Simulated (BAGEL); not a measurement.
**B3LYP/6-31G(d) (density fitting with qzvpp-jkfit, spherical functions) run of CHCl2F (SMILES FC(Cl)Cl)**

Aim: the energy change on altering one bond length of CHCl2F at B3LYP/6-31G* (density fitting with qzvpp-jkfit, spherical functions), from 2 runs. 

The results are computed with BAGEL 1.2.2.

21 further runs of the same task are left out: 21 set aside as unsound or not needed.

**Experimental background.**

NIST CCCBDB quotes, for the gas: dipole moment 1.29 D.

The results are compared with them further down.

## 1. Starting point

CHCl2F: 5 atoms, total charge 0, spin state singlet. SMILES: `FC(Cl)Cl`. The coordinates come from a PBE0-D4/def2-TZVP relaxation.

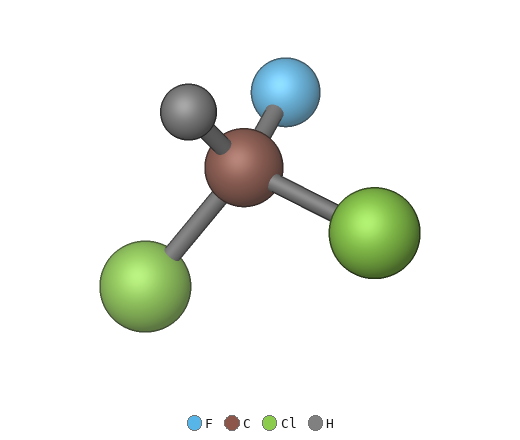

Viewed from a chosen angle; fluorine blue, carbon brown, chlorine green, hydrogen grey.

## 2. The energy at B3LYP/6-31G(d) (density fitting with qzvpp-jkfit, spherical functions)

Input file input.json:

```json
{ "bagel" : [

{
  "title" : "molecule",
  "basis" : "6-31gs.json",
  "df_basis" : "qzvpp-jkfit",
  "angstrom" : "true",
  "geometry" : [
    { "atom" : "F", "xyz" : [      -0.590600,       0.132500,       1.230400 ] },
    { "atom" : "C", "xyz" : [       0.006400,       0.099400,       0.030700 ] },
    { "atom" : "Cl", "xyz" : [       1.459900,      -0.886800,       0.126900 ] },
    { "atom" : "Cl", "xyz" : [      -1.120400,      -0.525200,      -1.167100 ] },
    { "atom" : "H", "xyz" : [       0.294600,       1.106400,      -0.262500 ] }
  ]
},

{ "title" : "ks", "xc_func" : "b3lyp", "charge" : 0 },

{ "title" : "print", "file" : "orbitals.molden", "orbitals" : "true" }

]}
```

The basis set 6-31G* is read from a file made from the Basis Set Exchange's data (not shown).

The run is started by

```sh
$ BAGEL_NUM_THREADS=1 BAGEL input.json > input.out
```

The log of the run:

```text
* using 1 threads per process

  ===============================================================
  ===============================================================

  *** Geometry ***

  { "atom" : "F", "xyz" : [     -1.116072,      0.250389,      2.325119 ] },
  { "atom" : "C", "xyz" : [      0.012094,      0.187839,      0.058015 ] },
  { "atom" : "Cl", "xyz" : [      2.758811,     -1.675809,      0.239806 ] },
  { "atom" : "Cl", "xyz" : [     -2.117249,     -0.992484,     -2.205499 ] },
  { "atom" : "H", "xyz" : [      0.556713,      2.090793,     -0.496053 ] },

  Number of auxiliary basis functions:      426

  Since a DF basis is specified, we compute 2- and 3-index integrals:
    o Being stored without compression. Storage requirement is 0.015 GB

  Number of basis functions:       66
  Number of electrons      :       50

    * METHOD: MOLECULE                             0.17

  *** Kohn-Sham DFT ***

    * Removing 8759 points whose weight is below 1.00e-10
    * Grid points: 65771

  === Nuclear Repulsion ===
   211.9542605243

       - DIIS with orbital gradients will be used.

  === KS iteration (b3lyp / 6-31gs.json) ===
      0      -1039.09804975          0.16936566           0.20
      1      -1029.41651906          0.17550349           0.20
      2       -992.62913992          0.26468335           0.19
      3      -1054.92926087          0.09665255           0.20
      4      -1058.51342371          0.03257055           0.20
      5      -1058.83544769          0.01609459           0.20
      6      -1058.88801307          0.00949268           0.20
      7      -1058.91306914          0.00106422           0.20
      8      -1058.91340899          0.00010628           0.20
      9      -1058.91341252          0.00003444           0.19
     10      -1058.91341302          0.00000585           0.19
     11      -1058.91341304          0.00000180           0.19
     12      -1058.91341304          0.00000058           0.19
     13      -1058.91341304          0.00000019           0.20
     14      -1058.91341304          0.00000006           0.20
     15      -1058.91341304          0.00000002           0.20
     16      -1058.91341304          0.00000000           0.20
    * SCF iteration converged.

    * Permanent dipole moment:
           (   -0.140555,    -0.488797,     0.143664) a.u.

    * METHOD: KS                                   3.59

    * METHOD: PRINT                                0.01

  ===============================================================
```

Run time: 3.9 s. Hardware: 1 thread of Arm Neoverse V1, shared host; peak memory 0.25 GiB.

## 3. The distorted shape

Input file input.json:

```json
{ "bagel" : [

{
  "title" : "molecule",
  "basis" : "6-31gs.json",
  "df_basis" : "qzvpp-jkfit",
  "angstrom" : true,
  "geometry" : [
    { "atom" : "F", "xyz" : [   -0.889116,    0.149051,    1.830283 ] },
    { "atom" : "C", "xyz" : [    0.006400,    0.099400,    0.030700 ] },
    { "atom" : "Cl", "xyz" : [    1.459900,   -0.886800,    0.126900 ] },
    { "atom" : "Cl", "xyz" : [   -1.120400,   -0.525200,   -1.167100 ] },
    { "atom" : "H", "xyz" : [    0.294600,    1.106400,   -0.262500 ] }
  ]
},
{
  "title" : "ks",
  "xc_func" : "b3lyp",
  "charge" : 0
},
{
  "title" : "print",
  "file" : "orbitals.molden",
  "orbitals" : true
}

]}
```

The basis set 6-31G* is read from a file made from the Basis Set Exchange's data (not shown).

The run is started by

```sh
$ BAGEL_NUM_THREADS=1 BAGEL input.json > input.out
```

The log of the run:

```text
* using 1 threads per process

  ===============================================================
  ===============================================================

  *** Geometry ***

  { "atom" : "F", "xyz" : [     -1.680186,      0.281666,      3.458734 ] },
  { "atom" : "C", "xyz" : [      0.012094,      0.187839,      0.058015 ] },
  { "atom" : "Cl", "xyz" : [      2.758811,     -1.675809,      0.239806 ] },
  { "atom" : "Cl", "xyz" : [     -2.117249,     -0.992484,     -2.205499 ] },
  { "atom" : "H", "xyz" : [      0.556713,      2.090793,     -0.496053 ] },

  Number of auxiliary basis functions:      426

  Since a DF basis is specified, we compute 2- and 3-index integrals:
    o Being stored without compression. Storage requirement is 0.015 GB

  Number of basis functions:       66
  Number of electrons      :       50

    * METHOD: MOLECULE                             0.17

  *** Kohn-Sham DFT ***

    * Removing 7976 points whose weight is below 1.00e-10
    * Grid points: 66554

  === Nuclear Repulsion ===
   193.1490955546

       - DIIS with orbital gradients will be used.

  === KS iteration (b3lyp / 6-31gs.json) ===
      0      -1037.22420388          0.14880172           0.21
      1      -1020.32106206          0.15579187           0.20
      2      -1022.42285730          0.15303179           0.20
      3      -1057.04066909          0.06521994           0.20
      4      -1057.71068210          0.04704584           0.20
      5      -1058.56675204          0.02586101           0.20
      6      -1058.66086770          0.01881956           0.20
      7      -1058.80068620          0.00620687           0.20
      8      -1058.81389652          0.00152005           0.20
      9      -1058.81465643          0.00049872           0.20
     10      -1058.81474824          0.00012864           0.20
     11      -1058.81475388          0.00002469           0.20
     12      -1058.81475409          0.00000382           0.20
     13      -1058.81475409          0.00000303           0.20
     14      -1058.81475409          0.00000064           0.20
     15      -1058.81475409          0.00000019           0.20
     16      -1058.81475409          0.00000005           0.20
     17      -1058.81475409          0.00000003           0.20
     18      -1058.81475409          0.00000002           0.20
     19      -1058.81475409          0.00000000           0.19
    * SCF iteration converged.

    * Permanent dipole moment:
           (   -0.593857,    -0.242216,     1.116489) a.u.

    * METHOD: KS                                   4.24

    * METHOD: PRINT                                0.01

  ===============================================================
```

Wall time 4.8 s (1 thread of Arm Neoverse V1, shared host); peak memory 0.25 GiB.

## 4. Summary of results

At B3LYP/6-31G* (density fitting with qzvpp-jkfit, spherical functions):

| quantity | value |
| --- | --- |
| first shape: total energy | -1058.91341 Eh |
| first shape: dipole moment | 1.34 D |
| first shape: HOMO energy | -8.75 eV |
| first shape: LUMO energy | -0.43 eV |
| first shape: HOMO–LUMO gap | 8.32 eV |
| distorted shape: total energy | -1058.81475 Eh |
| distorted shape: dipole moment | 3.27 D |
| distorted shape: HOMO energy | -8.78 eV |
| distorted shape: LUMO energy | -3.59 eV |
| distorted shape: HOMO–LUMO gap | 5.19 eV |
| energy change with the F1–C2 bond stretched from 1.340 to 2.011 Å | 2.685 eV |

With the F1–C2 bond stretched from 1.340 to 2.011 Å the energy rises by 2.68 eV (259 kJ/mol). The first shape isn't relaxed at this level, so the change isn't measured from a minimum. The measured dipole moment is 1.29 D (NIST CCCBDB); the computed value is 0.05 D (4 %) too high.
